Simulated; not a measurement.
# CBF5O: Born-Oppenheimer dynamics

What does CBF5O do in its first 50 fs with a Nosé-Hoover thermostat, with the temperature set to 700 K?

Computed with an electronic-structure code, Gaussian basis. Level: BLYP/def2-SVP with D4 dispersion.

## Step 1: The relaxed structure

The structure was relaxed beforehand with PBE0-D4 in a triple-zeta def2 set.

SMILES `FB(F)OC(F)(F)F`, 8 atoms, charge 0, spin multiplicity 1.

Atoms are counted from 1 here; the program's logs count them from 0.

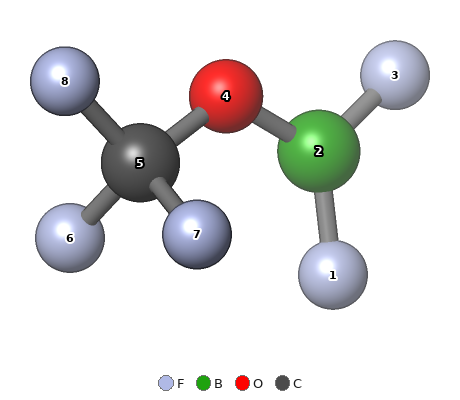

The geometry (fluorine light blue, boron green, oxygen red, carbon dark grey); atoms are numbered from 1 in the order of the file.

## Step 2: The run

in.yaml reads:

```yaml
crystal:
  periodic: [false, false, false]
  atoms:
    - {symbol: F, position_ang: [0.186709, -1.680579, 0.917130]}
    - {symbol: B, position_ang: [0.053729, -1.326122, -0.339126]}
    - {symbol: F, position_ang: [0.018392, -2.235815, -1.279528]}
    - {symbol: O, position_ang: [-0.052871, -0.020220, -0.728957]}
    - {symbol: C, position_ang: [-0.032678, 1.026862, 0.129882]}
    - {symbol: F, position_ang: [-1.032718, 0.960985, 1.003821]}
    - {symbol: F, position_ang: [1.108753, 1.078603, 0.810054]}
    - {symbol: F, position_ang: [-0.157016, 2.139186, -0.569076]}
basis:
  gaussian: {orbitals: def2-SVP}
hamiltonian: {xc: {name: BLYP}, dispersion: d4}
md: {timestep: 1 fs, n_steps: 50, ensemble: nvt_nose_hoover, temperature: 700, initial_velocities: maxwell_boltzmann, seed: 192}
```

Started as:

```sh
> dft run in.yaml --threads 4 --pin off --events-out ev --progress --plain --max-ram 11315MiB
```

Log:

```text
Functional definition: BLYP
  name "BLYP"
  cite "Becke, Phys. Rev. A 38, 3098 (1988) doi:10.1103/PhysRevA.38.3098"
  cite "Lee, Yang & Parr, Phys. Rev. B 37, 785 (1988) doi:10.1103/PhysRevB.37.785"
  parameter beta = 0.0042
  parameter a = 0.04918
  parameter b = 0.132
  parameter c = 0.2533
  parameter d = 0.349
  exchange = b88_x(beta = beta)
  correlation = lyp_c(a = a, b = b, c = c, d = d)
1195 factors; their error is unknown
mean field evaluation 1: about -17327.4188 eV, gradient 6.9e1 eV
mean field evaluation 2: about -17313.2870 eV, gradient 1.2e2 eV
mean field evaluation 4: about -17334.3488 eV, gradient 4.5e0 eV
mean field evaluation 8: about -17334.3776 eV, gradient 2.0e-1 eV
mean field evaluation 16: about -17334.3066 eV, gradient 9.5e-5 eV
mean field -17334.30656372 eV, -637.0240166017 hartree, gradient 1.2e-5 eV, S^2 0.000000; 0 other end points of the search recorded, 0 dependent functions left out
the calculation of the forces begins
reference -17334.30680218 eV, -637.0240253648 hartree; 32, 32 occupied and 80, 80 virtual orbitals, 1195 factors
md step     0: t =     0.00 fs  T =   700.0 K  F+E_penalty+E_count = -17334.66515215 eV  E_kin = 0.542892 eV  conserved = -17334.12226016 eV  (27 SCF iters)
these checks for a lower state are left out or cut short: starts, cluster_reference, orbital_swaps, neighbouring_geometries, increment
1195 factors; their error is unknown
mean field -17334.29878312 eV, -637.0237306699 hartree, gradient 2.0e-5 eV, S^2 0.000000; 0 other end points of the search recorded, 0 dependent functions left out
the calculation of the forces begins
reference -17334.29902141 eV, -637.0237394271 hartree; 32, 32 occupied and 80, 80 virtual orbitals, 1195 factors
md step     1: t =     1.00 fs  T =   690.0 K  F+E_penalty+E_count = -17334.65736982 eV  E_kin = 0.535159 eV  conserved = -17334.12221151 eV  (28 SCF iters)
these checks for a lower state are left out or cut short: starts, cluster_reference, orbital_swaps, neighbouring_geometries, increment
1195 factors; their error is unknown
mean field evaluation 32: about -17334.2778 eV, gradient 2.1e-5 eV
mean field -17334.27775211 eV, -637.0229577945 hartree, gradient 2.1e-5 eV, S^2 0.000000; 0 other end points of the search recorded, 0 dependent functions left out
the calculation of the forces begins
reference -17334.27799025 eV, -637.0229665460 hartree; 32, 32 occupied and 80, 80 virtual orbitals, 1195 factors
md step     2: t =     2.00 fs  T =   663.2 K  F+E_penalty+E_count = -17334.63626141 eV  E_kin = 0.514315 eV  conserved = -17334.12194824 eV  (28 SCF iters)
[... from here on, the SCF cycles and remarks between the steps are left out ...]
md step     3: t =     3.00 fs  T =   624.6 K  F+E_penalty+E_count = -17334.60594589 eV  E_kin = 0.484417 eV  conserved = -17334.12153793 eV  (29 SCF iters)
md step     4: t =     4.00 fs  T =   582.5 K  F+E_penalty+E_count = -17334.57284025 eV  E_kin = 0.451778 eV  conserved = -17334.12108915 eV  (28 SCF iters)
md step     5: t =     5.00 fs  T =   545.8 K  F+E_penalty+E_count = -17334.54395590 eV  E_kin = 0.423288 eV  conserved = -17334.12072448 eV  (29 SCF iters)
md step     6: t =     6.00 fs  T =   521.6 K  F+E_penalty+E_count = -17334.52499417 eV  E_kin = 0.404555 eV  conserved = -17334.12054258 eV  (28 SCF iters)
md step     7: t =     7.00 fs  T =   513.7 K  F+E_penalty+E_count = -17334.51880775 eV  E_kin = 0.398390 eV  conserved = -17334.12058714 eV  (28 SCF iters)
md step     8: t =     8.00 fs  T =   521.1 K  F+E_penalty+E_count = -17334.52470755 eV  E_kin = 0.404130 eV  conserved = -17334.12083419 eV  (28 SCF iters)
md step     9: t =     9.00 fs  T =   538.9 K  F+E_penalty+E_count = -17334.53881842 eV  E_kin = 0.417982 eV  conserved = -17334.12120297 eV  (29 SCF iters)
md step    10: t =    10.00 fs  T =   559.9 K  F+E_penalty+E_count = -17334.55531925 eV  E_kin = 0.434234 eV  conserved = -17334.12158552 eV  (28 SCF iters)
md step    11: t =    11.00 fs  T =   576.2 K  F+E_penalty+E_count = -17334.56811513 eV  E_kin = 0.446890 eV  conserved = -17334.12188164 eV  (29 SCF iters)
md step    12: t =    12.00 fs  T =   581.8 K  F+E_penalty+E_count = -17334.57240725 eV  E_kin = 0.451214 eV  conserved = -17334.12202561 eV  (30 SCF iters)
md step    13: t =    13.00 fs  T =   573.5 K  F+E_penalty+E_count = -17334.56574804 eV  E_kin = 0.444774 eV  conserved = -17334.12199662 eV  (29 SCF iters)
md step    14: t =    14.00 fs  T =   551.6 K  F+E_penalty+E_count = -17334.54840202 eV  E_kin = 0.427810 eV  conserved = -17334.12181602 eV  (30 SCF iters)
md step    15: t =    15.00 fs  T =   519.6 K  F+E_penalty+E_count = -17334.52304713 eV  E_kin = 0.402947 eV  conserved = -17334.12153408 eV  (29 SCF iters)
md step    16: t =    16.00 fs  T =   482.8 K  F+E_penalty+E_count = -17334.49400230 eV  E_kin = 0.374439 eV  conserved = -17334.12121502 eV  (30 SCF iters)
md step    17: t =    17.00 fs  T =   447.6 K  F+E_penalty+E_count = -17334.46622154 eV  E_kin = 0.347174 eV  conserved = -17334.12092238 eV  (29 SCF iters)
md step    18: t =    18.00 fs  T =   419.9 K  F+E_penalty+E_count = -17334.44428958 eV  E_kin = 0.325692 eV  conserved = -17334.12070673 eV  (30 SCF iters)
md step    19: t =    19.00 fs  T =   404.1 K  F+E_penalty+E_count = -17334.43160829 eV  E_kin = 0.313366 eV  conserved = -17334.12059895 eV  (30 SCF iters)
md step    20: t =    20.00 fs  T =   402.2 K  F+E_penalty+E_count = -17334.42989095 eV  E_kin = 0.311908 eV  conserved = -17334.12060849 eV  (29 SCF iters)
md step    21: t =    21.00 fs  T =   414.2 K  F+E_penalty+E_count = -17334.43900526 eV  E_kin = 0.321209 eV  conserved = -17334.12072185 eV  (29 SCF iters)
md step    22: t =    22.00 fs  T =   437.8 K  F+E_penalty+E_count = -17334.45715617 eV  E_kin = 0.339511 eV  conserved = -17334.12091152 eV  (30 SCF iters)
md step    23: t =    23.00 fs  T =   469.1 K  F+E_penalty+E_count = -17334.48132559 eV  E_kin = 0.363842 eV  conserved = -17334.12113921 eV  (30 SCF iters)
md step    24: t =    24.00 fs  T =   503.7 K  F+E_penalty+E_count = -17334.50788092 eV  E_kin = 0.390617 eV  conserved = -17334.12136365 eV  (29 SCF iters)
md step    25: t =    25.00 fs  T =   536.8 K  F+E_penalty+E_count = -17334.53323166 eV  E_kin = 0.416282 eV  conserved = -17334.12154767 eV  (30 SCF iters)
md step    26: t =    26.00 fs  T =   564.6 K  F+E_penalty+E_count = -17334.55441697 eV  E_kin = 0.437898 eV  conserved = -17334.12166654 eV  (29 SCF iters)
md step    27: t =    27.00 fs  T =   584.8 K  F+E_penalty+E_count = -17334.56950988 eV  E_kin = 0.453538 eV  conserved = -17334.12171061 eV  (30 SCF iters)
md step    28: t =    28.00 fs  T =   596.3 K  F+E_penalty+E_count = -17334.57777008 eV  E_kin = 0.462447 eV  conserved = -17334.12168740 eV  (29 SCF iters)
md step    29: t =    29.00 fs  T =   599.5 K  F+E_penalty+E_count = -17334.57952639 eV  E_kin = 0.464920 eV  conserved = -17334.12161904 eV  (30 SCF iters)
md step    30: t =    30.00 fs  T =   595.7 K  F+E_penalty+E_count = -17334.57584149 eV  E_kin = 0.461985 eV  conserved = -17334.12153228 eV  (28 SCF iters)
md step    31: t =    31.00 fs  T =   586.6 K  F+E_penalty+E_count = -17334.56808337 eV  E_kin = 0.454978 eV  conserved = -17334.12145291 eV  (29 SCF iters)
md step    32: t =    32.00 fs  T =   574.0 K  F+E_penalty+E_count = -17334.55752535 eV  E_kin = 0.445153 eV  conserved = -17334.12139673 eV  (28 SCF iters)
md step    33: t =    33.00 fs  T =   558.8 K  F+E_penalty+E_count = -17334.54508482 eV  E_kin = 0.433418 eV  conserved = -17334.12136897 eV  (28 SCF iters)
md step    34: t =    34.00 fs  T =   541.9 K  F+E_penalty+E_count = -17334.53123230 eV  E_kin = 0.420246 eV  conserved = -17334.12136666 eV  (28 SCF iters)
md step    35: t =    35.00 fs  T =   523.1 K  F+E_penalty+E_count = -17334.51604724 eV  E_kin = 0.405726 eV  conserved = -17334.12137880 eV  (29 SCF iters)
md step    36: t =    36.00 fs  T =   502.5 K  F+E_penalty+E_count = -17334.49938503 eV  E_kin = 0.389726 eV  conserved = -17334.12139205 eV  (29 SCF iters)
md step    37: t =    37.00 fs  T =   479.8 K  F+E_penalty+E_count = -17334.48110262 eV  E_kin = 0.372116 eV  conserved = -17334.12138926 eV  (29 SCF iters)
md step    38: t =    38.00 fs  T =   455.2 K  F+E_penalty+E_count = -17334.46132334 eV  E_kin = 0.353035 eV  conserved = -17334.12135436 eV  (29 SCF iters)
md step    39: t =    39.00 fs  T =   429.5 K  F+E_penalty+E_count = -17334.44069123 eV  E_kin = 0.333135 eV  conserved = -17334.12127529 eV  (29 SCF iters)
md step    40: t =    40.00 fs  T =   404.6 K  F+E_penalty+E_count = -17334.42055181 eV  E_kin = 0.313765 eV  conserved = -17334.12114997 eV  (28 SCF iters)
md step    41: t =    41.00 fs  T =   382.9 K  F+E_penalty+E_count = -17334.40296572 eV  E_kin = 0.296973 eV  conserved = -17334.12099127 eV  (28 SCF iters)
md step    42: t =    42.00 fs  T =   367.8 K  F+E_penalty+E_count = -17334.39047624 eV  E_kin = 0.285277 eV  conserved = -17334.12083303 eV  (28 SCF iters)
md step    43: t =    43.00 fs  T =   362.5 K  F+E_penalty+E_count = -17334.38558862 eV  E_kin = 0.281149 eV  conserved = -17334.12072080 eV  (29 SCF iters)
md step    44: t =    44.00 fs  T =   369.2 K  F+E_penalty+E_count = -17334.39005326 eV  E_kin = 0.286312 eV  conserved = -17334.12070197 eV  (29 SCF iters)
md step    45: t =    45.00 fs  T =   388.1 K  F+E_penalty+E_count = -17334.40414216 eV  E_kin = 0.301030 eV  conserved = -17334.12080619 eV  (29 SCF iters)
md step    46: t =    46.00 fs  T =   417.4 K  F+E_penalty+E_count = -17334.42620946 eV  E_kin = 0.323688 eV  conserved = -17334.12102703 eV  (28 SCF iters)
md step    47: t =    47.00 fs  T =   452.4 K  F+E_penalty+E_count = -17334.45280395 eV  E_kin = 0.350901 eV  conserved = -17334.12131585 eV  (29 SCF iters)
md step    48: t =    48.00 fs  T =   487.7 K  F+E_penalty+E_count = -17334.47942891 eV  E_kin = 0.378260 eV  conserved = -17334.12159256 eV  (28 SCF iters)
md step    49: t =    49.00 fs  T =   517.7 K  F+E_penalty+E_count = -17334.50177179 eV  E_kin = 0.401533 eV  conserved = -17334.12177339 eV  (29 SCF iters)
these checks for a lower state are left out or cut short: starts, cluster_reference, orbital_swaps, neighbouring_geometries, increment
1195 factors; their error is unknown
mean field -17334.16261371 eV, -637.0187265364 hartree, gradient 2.4e-5 eV, S^2 0.000000; 0 other end points of the search recorded, 0 dependent functions left out
the calculation of the forces begins
reference -17334.16285458 eV, -637.0187353882 hartree; 32, 32 occupied and 80, 80 virtual orbitals, 1195 factors
1195 factors; their error is unknown
mean field evaluation 416: about -17334.2286 eV, gradient 1.7e0 eV
mean field -17334.16261371 eV, -637.0187265364 hartree, gradient 2.4e-5 eV, S^2 0.000000; 1 other end points of the search recorded, 0 dependent functions left out
the calculation of the forces begins
reference -17334.16285458 eV, -637.0187353882 hartree; 32, 32 occupied and 80, 80 virtual orbitals, 1195 factors
md step    50: t =    50.00 fs  T =   538.8 K  F+E_penalty+E_count = -17334.51696906 eV  E_kin = 0.417889 eV  conserved = -17334.12180804 eV  (28 SCF iters)
Total energy: -17334.51720993 eV, -637.0317577073 hartree
Atom 0 at     0.546606    -1.689253     0.819679 Å, force    -0.009145     0.046495     0.543570 eV/Å
Atom 1 at     0.057728    -1.334316    -0.356565 Å, force     0.588541    -0.686935     0.484560 eV/Å
Atom 2 at     0.091006    -2.248903    -1.294189 Å, force    -0.304047    -0.380538    -0.865879 eV/Å
Atom 3 at    -0.430111    -0.100713    -0.633202 Å, force     0.124604     1.846304    -0.050316 eV/Å
Atom 4 at    -0.142484     1.027406     0.154924 Å, force     0.423429     0.063560    -0.678222 eV/Å
Atom 5 at    -1.136880     1.287484     0.965005 Å, force    -1.446598     0.108578     0.800139 eV/Å
Atom 6 at     0.949908     0.840568     0.909353 Å, force     0.672855    -0.037348    -0.036514 eV/Å
Atom 7 at     0.058307     2.144587    -0.603993 Å, force    -0.049639    -0.960116    -0.197338 eV/Å
Dipole moment:    -0.043805     0.007840     0.014259 e Å
```

Run time: 54 s. Hardware: 4 threads of Arm Neoverse V2, shared host.

## Step 3: Frames and traces

One row in 4; energies are counted from the first frame:

| time (fs) | T (K) | potential (meV) | conserved (meV) | C5–F6 (Å) |
| --- | --- | --- | --- | --- |
| 0.0 | 700 | 0.0 | 0.00 | 1.330 |
| 4.0 | 583 | 92.3 | 1.17 | 1.381 |
| 8.0 | 521 | 140.4 | 1.43 | 1.410 |
| 12.0 | 582 | 92.7 | 0.23 | 1.409 |
| 16.0 | 483 | 171.2 | 1.05 | 1.389 |
| 20.0 | 402 | 235.3 | 1.65 | 1.371 |
| 24.0 | 504 | 157.3 | 0.90 | 1.367 |
| 28.0 | 596 | 87.4 | 0.57 | 1.371 |
| 32.0 | 574 | 107.6 | 0.86 | 1.369 |
| 36.0 | 503 | 165.8 | 0.87 | 1.348 |
| 40.0 | 405 | 244.6 | 1.11 | 1.312 |
| 44.0 | 369 | 275.1 | 1.56 | 1.284 |
| 48.0 | 488 | 185.7 | 0.67 | 1.291 |

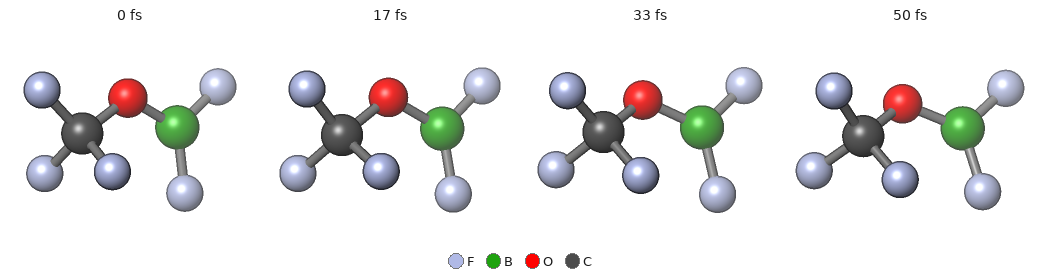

Four frames; sticks are those of the first frame.

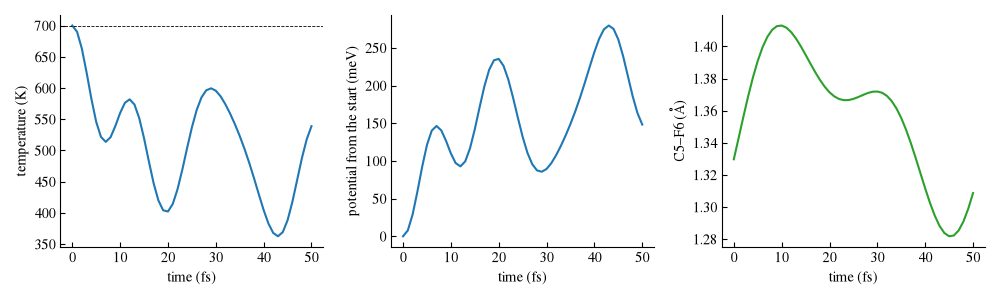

Temperature (the set value dashed), potential energy and the bond that swings most.

Positions (Å) and forces (eV/Å) at 50.0 fs:

```xyz
8

F     0.547   -1.689    0.820   -0.009    0.046    0.544
B     0.058   -1.334   -0.357    0.589   -0.687    0.485
F     0.091   -2.249   -1.294   -0.304   -0.381   -0.866
O    -0.430   -0.101   -0.633    0.125    1.846   -0.050
C    -0.142    1.027    0.155    0.423    0.064   -0.678
F    -1.137    1.287    0.965   -1.447    0.109    0.800
F     0.950    0.841    0.909    0.673   -0.037   -0.037
F     0.058    2.145   -0.604   -0.050   -0.960   -0.197
```

## Step 4: Summary of results

```
                              quantity                          value
                                length             50 steps of 1.0 fs
     temperature, first and last frame                     700, 539 K
              temperature, second half  mean 493 K, from 363 to 599 K
                swing of the potential                        280 meV
largest change of the conserved energy                       1.72 meV
                        range of C5–F6               1.282 to 1.413 Å
```

**Reading.** From 700 K at the start the temperature swings between 363 and 700 K: with 8 atoms it has no steady value yet; energy flows between kinetic and potential parts, and any thermostat adds or takes heat. The conserved energy moves by 1.72 meV, 0.6 % of the potential's swing, so the step is short enough for this stretch. C5–F6 swings most, by 0.13 Å; no bond breaks. A run of 50 fs gives no averages.
